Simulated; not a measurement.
**AlH₃F (doublet): trial inputs and their diagnosis at distance Al1–H4 along a hydrogen transfer = 1.586 Å**

2 inputs are run for AlH₃F (doublet) as typed; the log has to tell whether the result can be used and what must change.

Program: an electronic-structure code, Gaussian basis. Level of theory: the settings change from run to run. These are calculated values, not measurements.

## (1) The geometry

The geometry derives from fragments relaxed apart (PBE0/def2-TZVP) and kept rigid, so it is no stationary point. A hydrogen atom is moved between rigid fragments.

5 atoms, charge 0, spin multiplicity 2.

Atoms are counted from 1 here; the program's logs count them from 0.

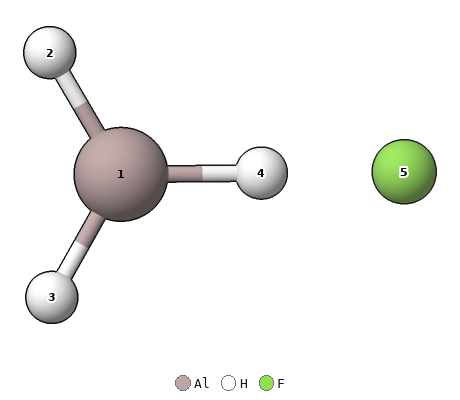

The geometry (aluminium light grey, hydrogen white, fluorine green); atoms are numbered from 1 in the order of the file.

## (2) Attempt 1

in.yaml

```yaml
crystal:
  periodic: [false, false, false]
  atoms:
    - {symbol: Al, position_ang: [-1.240617, 0.000000, 0.000000]}
    - {symbol: H, position_ang: [-2.033540, 1.373384, 0.000000]}
    - {symbol: H, position_ang: [-2.033540, -1.373384, 0.000000]}
    - {symbol: H, position_ang: [0.345231, 0.000000, 0.000000]}
    - {symbol: F, position_ang: [1.959383, 0.000000, 0.000000]}
basis:
  gaussian: {orbitals: cc-pVDZ}
magnetization: {spin_polarized: false, initial_magnetization: 1}
correlation: {method: fic_mrcisd_q, electrons: outside_noble_gas, active_space: {window: {electrons: 3, orbitals: 3}, states: [{multiplicity: 2, weights: [1, 1]}], root: 5}}
```

Launch:

```bash
$ dft run in.yaml --threads 1 --pin off --events-out ev --progress --plain --max-ram 2393MiB
```

Log:

```text
Error: the active space averages no state 5, counted from zero
```

It took 0.03 s on 1 thread of Arm Neoverse V1, shared host.

**Diagnosis.** The run was refused. The root asked for lies beyond the states averaged. Cure: average more states or name a lower root.

## (3) Attempt 2

in.yaml

```yaml
crystal:
  periodic: [false, false, false]
  atoms:
    - {symbol: Al, position_ang: [-1.240617, 0.000000, 0.000000]}
    - {symbol: H, position_ang: [-2.033540, 1.373384, 0.000000]}
    - {symbol: H, position_ang: [-2.033540, -1.373384, 0.000000]}
    - {symbol: H, position_ang: [0.345231, 0.000000, 0.000000]}
    - {symbol: F, position_ang: [1.959383, 0.000000, 0.000000]}
basis:
  gaussian: {orbitals: STO-3G}
magnetization: {spin_polarized: false, initial_magnetization: 1}
correlation: {active_space: {ras: {orbitals: [6, 1, 4], electrons: 33, max_holes: 2, max_particles: 2}, fixed_orbitals: true}}
scf: {lower_state_search: off}
```

Launched as before.

Log:

```text
Functional definition: HF
  name "HF"
  cite "Fock, Z. Phys. 61, 126 (1930) doi:10.1007/BF01340294"
  parent pbe
  exchange = exact_x
  correlation = 0
these checks for a lower state are left out or cut short: stability, starts, cluster_reference, orbital_swaps, neighbouring_geometries, increment
195 factors; integrals over basis functions are off by at most 3.0e-5 eV
mean field evaluation 1: about -9206.6646 eV, gradient 1.9e1 eV
mean field evaluation 2: about -9206.6970 eV, gradient 1.9e1 eV
mean field evaluation 4: about -9215.9411 eV, gradient 4.1e0 eV
mean field evaluation 8: about -9216.1625 eV, gradient 3.1e-1 eV
mean field -9216.16388289 eV, -338.6877757559 hartree, gradient 2.6e-6 eV, S^2 0.750000; 0 other end points of the search recorded, 0 dependent functions left out
reference -9216.16388289 eV, -338.6877757559 hartree; 13, 12 occupied and 4, 5 virtual orbitals, 195 factors
Error: 33 electrons in 11 orbitals form no window around the highest filled level of the reference
```

It took 0.09 s on 1 thread of Arm Neoverse V1, shared host.

**Diagnosis.** The run stopped with an error. The electron count of the restricted space is wrong. To mend it, count the correlated electrons again.

## (4) How the runs ended

```
attempt                  level                ended                                                cause    time
      1  MRCISD+Q(3,3)/cc-pVDZ              refused   the root asked for lies beyond the states averaged  0.03 s
      2            CISD/STO-3G  stopped by an error  the electron count of the restricted space is wrong  0.09 s
```

1 refused, 1 stopped by an error.
